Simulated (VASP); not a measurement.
# TaS2: structure and properties in VASP, part 6 of 7

How well does PBEsol reproduce what experiment finds for TaS2? The cell is relaxed first, and properties follow on it. The start is a cell from a database of measured crystal structures.

VASP 6.6.1, plane waves and PAW; the level of theory is named at each step.

Still holding for the runs below: The k-mesh is coarse for a metal. Spin-orbit coupling is off here; with elements this heavy it splits and shifts levels by tenths of an eV or more.

So far. Step 8 (Bands along the symmetry lines (PBEsol + SOC)): There is no gap at this level. Step 9 (Starting orbitals for the hybrid): The run ends at a pressure of -0.19 GPa, with forces up to 0.037 eV/Å.

## Step 10: Bands along the symmetry lines (HSE06)

This step: HSE06; plane waves and PAW (Ta_pv, S) (VASP 6.6.1).

HSE06 mixes in a quarter of exact exchange at short range, at far higher cost; in semiconductors this cures much of the gap error, while metals seldom gain.

Contents of INCAR:

```
SYSTEM = TaS2
PREC = Accurate
ENCUT = 400
EDIFF = 1E-06
NELM = 100
ISMEAR = 0
SIGMA = 0.05
LREAL = .FALSE.
ALGO = Normal
LHFCALC = .TRUE.
AEXX = 0.25
GGA = PE
HFSCREEN = 0.2
LASPH = .TRUE.
NBANDS = 29
PRECFOCK = Fast
LORBIT = 11
LWAVE = .FALSE.
LCHARG = .FALSE.
KPAR = 4
```

Contents of POSCAR:

```
TaS2
1.0
    3.2957885858      0.0000000000      0.0000000000
   -1.6478942929      2.8542366408      0.0000000000
    0.0000000000      0.0000000000     12.2546584145
Ta S
2 4
Direct
    0.0000000000      0.0000000000      0.2500000000
    0.0000000000      0.0000000000      0.7500000000
    0.3333333333      0.6666666667      0.1228084195
    0.6666666667      0.3333333333      0.6228084195
    0.3333333333      0.6666666667      0.3771915805
    0.6666666667      0.3333333333      0.8771915805
```

Contents of KPOINTS:

```
Automatic mesh
0
Gamma
5 5 2
0 0 0
```

Contents of KPOINTS_OPT:

```
Line mode
6
Line-mode
Reciprocal
  0.00000000   0.00000000   0.00000000 GAMMA
  0.50000000   0.00000000   0.00000000 M

  0.50000000   0.00000000   0.00000000 M
  0.33333333   0.33333333   0.00000000 K

  0.33333333   0.33333333   0.00000000 K
  0.00000000   0.00000000   0.00000000 GAMMA

  0.00000000   0.00000000   0.00000000 GAMMA
  0.00000000   0.00000000   0.50000000 A

  0.00000000   0.00000000   0.50000000 A
  0.50000000   0.00000000   0.50000000 L

  0.50000000   0.00000000   0.50000000 L
  0.33333333   0.33333333   0.50000000 H

  0.33333333   0.33333333   0.50000000 H
  0.00000000   0.00000000   0.50000000 A

  0.50000000   0.00000000   0.50000000 L
  0.50000000   0.00000000   0.00000000 M

  0.33333333   0.33333333   0.00000000 K
  0.33333333   0.33333333   0.50000000 H
```

The projector-augmented-wave data sets are Ta_pv and S (PBE family, release 64).

The run starts from files that an earlier step left in the folder.

Run with:

```bash
$ mpirun -np 4 vasp_std
```

What it wrote:

```text
[banner, memory and clock lines left out]
running    4 mpi-ranks, on    1 nodes
 distrk:  each k-point on    1 cores,    4 groups
 distr:  one band on    1 cores,    1 groups

 POSCAR found type information on POSCAR TaS
 POSCAR found :  2 types and       6 ions
 LDA part: xc-table for (Slater+PW92), standard interpolation
 found WAVECAR, reading the header
 POSCAR, INCAR and KPOINTS ok, starting setup
 FFT: planning ... GRIDC
 FFT: planning ... GRID_SOFT
 FFT: planning ... GRID
 reading WAVECAR
 the WAVECAR file was read successfully
 initial charge from wavefunction
 entering main loop
       N       E                     dE             d eps       ncg     rms          rms(c)
DAV:   1    -0.549605174021E+02   -0.54961E+02   -0.13368E+00   636   0.638E+00    0.311E+00
DAV:   2    -0.549235698152E+02    0.36948E-01   -0.15640E-01   620   0.288E+00    0.249E+00
DAV:   3    -0.549265179831E+02   -0.29482E-02   -0.62819E-02   640   0.124E+00    0.172E+00
DAV:   4    -0.549259152544E+02    0.60273E-03   -0.54367E-03   663   0.433E-01    0.907E-01
DAV:   5    -0.549254912629E+02    0.42399E-03   -0.29828E-03   655   0.269E-01    0.494E-01
DAV:   6    -0.549256057784E+02   -0.11452E-03   -0.55685E-04   702   0.112E-01    0.302E-01
DAV:   7    -0.549255692721E+02    0.36506E-04   -0.75788E-05   656   0.549E-02    0.189E-01
DAV:   8    -0.549255714267E+02   -0.21546E-05   -0.32416E-05   666   0.293E-02    0.999E-02
DAV:   9    -0.549255694253E+02    0.20014E-05   -0.53699E-06   651   0.148E-02    0.529E-02
DAV:  10    -0.549255696173E+02   -0.19205E-06   -0.26640E-06   546   0.845E-03
   1 F= -.54925570E+02 E0= -.54923450E+02  d E =-.423958E-02
 Start KPOINTS_OPT (optional k-point list driver)
k-point batch [1-10\54]
       N       E                     dE             ncg
DAV:   1    -0.181621264839E+03   -0.10474E+05      604
DAV:   2    -0.402380983896E+04   -0.38422E+04      686
DAV:   3    -0.437703379432E+04   -0.35322E+03      691
DAV:   4    -0.440017681375E+04   -0.23143E+02      734
DAV:   5    -0.440129612802E+04   -0.11193E+01      711
DAV:   6    -0.440137371821E+04   -0.77590E-01      722
DAV:   7    -0.440138056413E+04   -0.68459E-02      670
DAV:   8    -0.440138135688E+04   -0.79275E-03      680
DAV:   9    -0.440138146509E+04   -0.10820E-03      478
DAV:  10    -0.440138148114E+04   -0.16055E-04      430
DAV:  11    -0.440138148364E+04   -0.24999E-05      422
DAV:  12    -0.440138148404E+04   -0.40255E-06      422
[...]
k-point batch [51-54\54]
       N       E                     dE             ncg
DAV:   1     0.915170134535E+04   -0.67663E+04      248
DAV:   2     0.771616239660E+04   -0.14355E+04      276
DAV:   3     0.759726884601E+04   -0.11889E+03      283
DAV:   4     0.759266574391E+04   -0.46031E+01      304
DAV:   5     0.759254017984E+04   -0.12556E+00      276
DAV:   6     0.759253580013E+04   -0.43797E-02      260
DAV:   7     0.759253559875E+04   -0.20138E-03      276
DAV:   8     0.759253557958E+04   -0.19169E-04      244
DAV:   9     0.759253557770E+04   -0.18754E-05      212
DAV:  10     0.759253557755E+04   -0.15859E-06      156
```

The job ended after 50 min (4 MPI ranks of Intel Xeon Platinum 8488C (Sapphire Rapids), shared host; peak memory 1.4 GiB; 3.3 h of CPU time).

From OUTCAR (step 10):

```text
   k-points           NKPTS =     10   k-points in BZ     NKDIM =     50   number of bands    NBANDS=     29

   NELECT =      46.0000    total number of electrons

  exchange ACFDT corr.  =         0.00000000  see jH, gK, PRB 81, 115126

 E-fermi :   4.8507

 k-point     1 :       0.0000    0.0000    0.0000
  band No.  band energies     occupation
    ...
     18       2.8173      2.00000
     19       2.8173      2.00000
     20       2.8527      2.00000
     21       2.8527      2.00000
     22       3.7991      2.00000
     23       5.4717      0.00000
     24       6.6408      0.00000
     25       8.3369      0.00000
     26       8.3370      0.00000
     27       8.5187      0.00000
    ...

 POSITION                                       TOTAL-FORCE (eV/Angst)
 -----------------------------------------------------------------------------------
      0.00000      0.00000      3.06366        -0.000000      0.000000     -0.000000
      0.00000      0.00000      9.19099         0.000000     -0.000000     -0.000000
     -0.00000      1.90282      1.50498         0.000000      0.000000      0.266335
      1.64789      0.95141      7.63230        -0.000000     -0.000000      0.266335
     -0.00000      1.90282      4.62235         0.000000      0.000000     -0.266335
      1.64789      0.95141     10.74968        -0.000000     -0.000000     -0.266335
 -----------------------------------------------------------------------------------
    total drift:                               -0.000011     -0.000006      0.000048

  FREE ENERGIE OF THE ION-ELECTRON SYSTEM (eV)
  ---------------------------------------------------
  free  energy   TOTEN  =       -54.9255696173 eV

  energy  without entropy=      -54.9213300351  energy(sigma->0) =      -54.92344983

[... 8 parts as in an earlier step ...]

[... 8 further parts left out ...]
```

This step gave:

```yaml
scf_cycles: 10
free_energy_toten: -54.9256 eV
energy_at_zero_smearing: -54.9234 eV
fermi_energy: 4.851 eV
```

Electronic bands along the path, in eV, zero at the Fermi level; # counts the bands kept:

```
    point     #9    #10    #11    #12    #13    #14   #15   #16
        Γ  -2.03  -2.00  -2.00  -1.05   0.62   1.79  3.49  3.50
        M  -3.13  -2.11  -1.88  -1.84  -0.86  -0.54  4.12  4.18
        K  -4.04  -3.51  -2.79  -2.79   0.64   0.64  2.69  2.73
        Γ  -2.03  -2.00  -2.00  -1.05   0.62   1.79  3.50  3.52
        A  -2.02  -2.02  -2.02  -2.02   1.39   1.39  3.54  3.54
        L  -2.53  -2.53  -1.99  -1.99  -0.64  -0.64  4.15  4.15
        H  -3.76  -3.76  -2.75  -2.75   0.66   0.66  2.71  2.71
        A  -2.02  -2.02  -2.02  -2.02   1.39   1.39  3.54  3.54
jump to L  -2.53  -2.53  -1.99  -1.99  -0.64  -0.64  4.15  4.15
        M  -3.13  -2.11  -1.88  -1.84  -0.86  -0.54  4.12  4.18
jump to K  -4.04  -3.51  -2.79  -2.79   0.64   0.64  2.69  2.73
        H  -3.76  -3.76  -2.75  -2.75   0.66   0.66  2.71  2.71
```

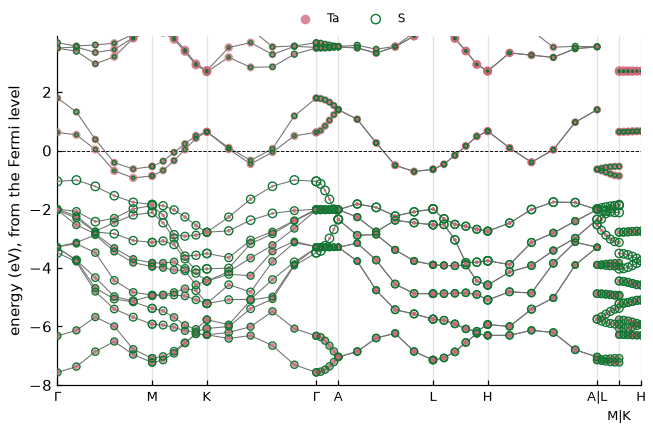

Electronic bands along the path; dots are coloured as in the legend, and their area grows with the weight.

Force by atom:

```
atom  x (eV/Å)  y (eV/Å)  z (eV/Å)   size
 Ta1     0.000     0.000     0.000  0.000
 Ta2     0.000     0.000     0.000  0.000
  S3     0.000     0.000     0.266  0.266
  S4     0.000     0.000     0.266  0.266
  S5     0.000     0.000    -0.266  0.266
  S6     0.000     0.000    -0.266  0.266
```

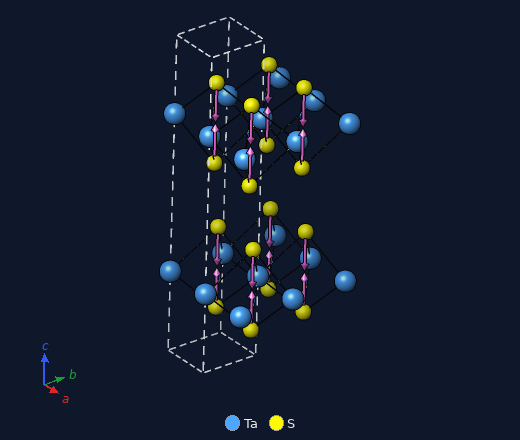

Force as arrows, the longest 0.266 eV/Å. Bonds to atoms that aren't drawn are left out. 2×2×1 cells are drawn. Some periodic images of atoms are drawn too.

There is no gap at this level.

## Step 11: Bands along the symmetry lines (TB-mBJ)

This step: TB-mBJ; plane waves and PAW (Ta_pv, S) (VASP 6.6.1).

Levels along the symmetry lines show where the bands peak and cross; KPOINTS_OPT computes them in the converged potential. TB-mBJ is a local potential fitted to gaps: it costs far less than a hybrid but gives no energy.

Contents of INCAR:

```
SYSTEM = TaS2
PREC = Accurate
ENCUT = 400
EDIFF = 1E-06
NELM = 150
ISMEAR = 0
SIGMA = 0.05
LREAL = .FALSE.
ALGO = Normal
METAGGA = MBJ
LASPH = .TRUE.
NBANDS = 39
LORBIT = 11
LWAVE = .FALSE.
LCHARG = .FALSE.
KPAR = 4
```

POSCAR is that of step 10.

Contents of KPOINTS:

```
Automatic mesh
0
Gamma
7 7 2
0 0 0
```

Changes to KPOINTS_OPT since step 10:

```diff
@@ -1,3 +1,3 @@
 Line mode
-6
+16
 Line-mode
```

Run with:

```bash
$ mpirun -np 4 vasp_std
```

What it wrote:

```text
[banner, memory and clock lines left out]
running    4 mpi-ranks, on    1 nodes
 distrk:  each k-point on    1 cores,    4 groups
 distr:  one band on    1 cores,    1 groups

 POSCAR found type information on POSCAR TaS
 POSCAR found :  2 types and       6 ions
 [... a notice as in an earlier step ...]

 LDA part: xc-table for (None), standard interpolation
 POSCAR, INCAR and KPOINTS ok, starting setup
 FFT: planning ... GRIDC
 FFT: planning ... GRID_SOFT
 FFT: planning ... GRID
 WAVECAR not read
 entering main loop
       N       E                     dE             d eps       ncg     rms          rms(c)
DAV:   1     0.205167405611E+04    0.20517E+04   -0.19628E+04  1336   0.903E+02
DAV:   2     0.172393944448E+04   -0.32773E+03   -0.31226E+03  1479   0.264E+02
DAV:   3     0.170774177212E+04   -0.16198E+02   -0.15947E+02  1584   0.570E+01
DAV:   4     0.170751687503E+04   -0.22490E+00   -0.22464E+00  1505   0.729E+00
DAV:   5     0.170751315549E+04   -0.37195E-02   -0.37193E-02  1563   0.906E-01    0.403E+01
DAV:   6     0.171079624664E+04    0.32831E+01   -0.23017E+01  1325   0.247E+01    0.263E+01
DAV:   7     0.171255566751E+04    0.17594E+01   -0.67837E+00  1284   0.134E+01    0.193E+01
DAV:   8     0.171334949803E+04    0.79383E+00   -0.31528E+00  1295   0.102E+01    0.113E+01
DAV:   9     0.171548732496E+04    0.21378E+01   -0.22384E+00  1371   0.901E+00    0.493E+00
DAV:  10     0.171506261775E+04   -0.42471E+00   -0.16514E+00  1367   0.782E+00    0.523E+00
[... 92 further cycles ...]
DAV: 103     0.171553398745E+04   -0.31008E-05   -0.16102E-10   729   0.615E-05    0.850E-04
DAV: 104     0.171553399953E+04    0.12080E-04   -0.91269E-11   729   0.457E-05    0.789E-04
DAV: 105     0.171553400643E+04    0.68995E-05   -0.31517E-10   729   0.784E-05    0.678E-04
DAV: 106     0.171553403329E+04    0.26866E-04   -0.20247E-09   729   0.238E-04    0.757E-04
DAV: 107     0.171553403790E+04    0.46044E-05   -0.15454E-09   729   0.159E-04    0.760E-04
DAV: 108     0.171553404734E+04    0.94452E-05   -0.87985E-10   729   0.155E-04    0.793E-04
DAV: 109     0.171553404606E+04   -0.12856E-05   -0.61485E-10   729   0.126E-04    0.781E-04
DAV: 110     0.171553405009E+04    0.40266E-05   -0.50373E-10   729   0.136E-04    0.689E-04
DAV: 111     0.171553404708E+04   -0.30024E-05   -0.39483E-10   729   0.840E-05    0.592E-04
DAV: 112     0.171553404637E+04   -0.70937E-06   -0.13183E-09   729   0.196E-04
   1 F= 0.17155340E+04 E0= 0.17155358E+04  d E =-.355544E-02
 Start KPOINTS_OPT (optional k-point list driver)
k-point batch [1-16\144]
       N       E                     dE             ncg
DAV:   1    -0.147442987865E+03   -0.10980E+05     1320
DAV:   2    -0.559494997806E+04   -0.54475E+04     1527
DAV:   3    -0.586330676816E+04   -0.26836E+03     1562
DAV:   4    -0.586754897349E+04   -0.42422E+01     1490
DAV:   5    -0.586766015696E+04   -0.11118E+00     1632
DAV:   6    -0.586766457985E+04   -0.44229E-02     1587
DAV:   7    -0.586766468684E+04   -0.10699E-03     1678
DAV:   8    -0.586766468982E+04   -0.29806E-05     1281
DAV:   9    -0.586766469000E+04   -0.17776E-06      973
[...]
k-point batch [129-144\144]
       N       E                     dE             ncg
DAV:   1    -0.725509811467E+03   -0.26963E+05     1336
DAV:   2    -0.581658503569E+04   -0.50911E+04     1456
DAV:   3    -0.604442977240E+04   -0.22784E+03     1600
DAV:   4    -0.604755687325E+04   -0.31271E+01     1560
DAV:   5    -0.604763020481E+04   -0.73332E-01     1652
DAV:   6    -0.604763250701E+04   -0.23022E-02     1624
DAV:   7    -0.604763257257E+04   -0.65561E-04     1571
DAV:   8    -0.604763257439E+04   -0.18241E-05     1312
DAV:   9    -0.604763257452E+04   -0.12849E-06     1050
```

Wall time 5 min (4 MPI ranks); peak memory 1.1 GiB.

OUTCAR, selected parts (step 11):

```text
   NELECT =      46.0000    total number of electrons

 E-fermi :   5.0188

 k-point     1 :       0.0000    0.0000    0.0000
  band No.  band energies     occupation
    ...
     18       3.2873      2.00000
     19       3.2873      2.00000
     20       3.3187      2.00000
     21       3.3187      2.00000
     22       4.2382      2.00000
     23       5.7269      0.00000
     24       6.6891      0.00000
     25       8.2623      0.00000
     26       8.2623      0.00000
     27       8.3300      0.00000
    ...

  Total      -22.8287235    -22.8287235    -28.7709427      0.0000000      0.0000000      0.0000000
  in kB     -317.2792558   -317.2792558   -399.8656896      0.0000000      0.0000000      0.0000000
  external PRESSURE =    -344.8080670 kB  Pullay stress =       0.0000000 kB

 POSITION                                       TOTAL-FORCE (eV/Angst)
 -----------------------------------------------------------------------------------
      0.00000      0.00000      3.06366        -0.000000     -0.000000      0.000000
      0.00000      0.00000      9.19099         0.000000     -0.000000      0.000000
     -0.00000      1.90282      1.50498        -0.000000      0.000000      1.877221
      1.64789      0.95141      7.63230        -0.000000      0.000000      1.877221
     -0.00000      1.90282      4.62235        -0.000000      0.000000     -1.877221
      1.64789      0.95141     10.74968        -0.000000      0.000000     -1.877221
 -----------------------------------------------------------------------------------
    total drift:                               -0.000000     -0.000000      0.000000

  FREE ENERGIE OF THE ION-ELECTRON SYSTEM (eV)
  ---------------------------------------------------
  free  energy   TOTEN  =      1715.5340463733 eV

  energy  without entropy=     1715.5376018177  energy(sigma->0) =     1715.53582410

[... 9 parts as in an earlier step ...]

[... 8 further parts left out ...]
```

This functional is a potential without an energy, so its energies, forces and stress mean nothing and are not read.

This step gave:

```yaml
scf_cycles: 112
bands: 39
irreducible_k_points: 16
fermi_energy: 5.019 eV
```

Electronic bands along the path, in eV, zero at the Fermi level; # counts the bands kept:

```
    point     #9    #10    #11    #12    #13    #14   #15   #16
        Γ  -1.73  -1.70  -1.70  -0.78   0.71   1.67  3.24  3.24
        M  -2.51  -1.76  -1.57  -1.42  -0.39  -0.11  3.77  3.82
        K  -3.32  -2.90  -2.22  -2.22   0.69   0.69  2.59  2.62
        Γ  -1.73  -1.70  -1.70  -0.78   0.71   1.67  3.24  3.24
        A  -1.72  -1.72  -1.72  -1.72   1.33   1.33  3.26  3.26
        L  -1.99  -1.99  -1.67  -1.67  -0.20  -0.20  3.79  3.79
        H  -3.10  -3.10  -2.19  -2.19   0.71   0.71  2.61  2.61
        A  -1.72  -1.72  -1.72  -1.72   1.33   1.33  3.26  3.26
jump to L  -1.99  -1.99  -1.67  -1.67  -0.20  -0.20  3.79  3.79
        M  -2.51  -1.76  -1.57  -1.42  -0.39  -0.11  3.77  3.82
jump to K  -3.32  -2.90  -2.22  -2.22   0.69   0.69  2.59  2.62
        H  -3.10  -3.10  -2.19  -2.19   0.71   0.71  2.61  2.61
```

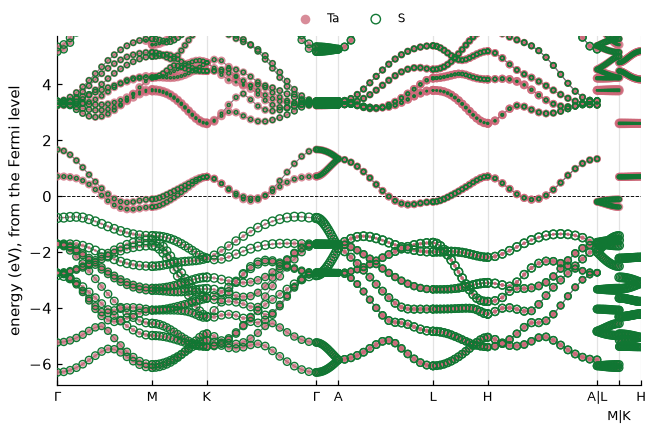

Electronic bands along the path; dots are coloured as in the legend, and their area grows with the weight.

There is no gap at this level.

(Part 6 of 7 ends here.)

[Lines on the potential files, build, host, timing and source positions are cut from VASP's logs without a mark.]

[Logs are printed without paths, hosts, clocks, repeated set-up lines and the standing remarks that a program may print on its own settings, such as how far it seeks lower states.]

[Hosts, paths, dates, database ids (printed as entryN), source tags and the programs' standing remarks are cut or masked in the printed files.]

[A measured line is paired with the nearest computed mode of its activity, which favours agreement.]

[In band tables of VASP the shares of atoms and orbitals are scaled to a sum of 1 inside the atoms' spheres.]
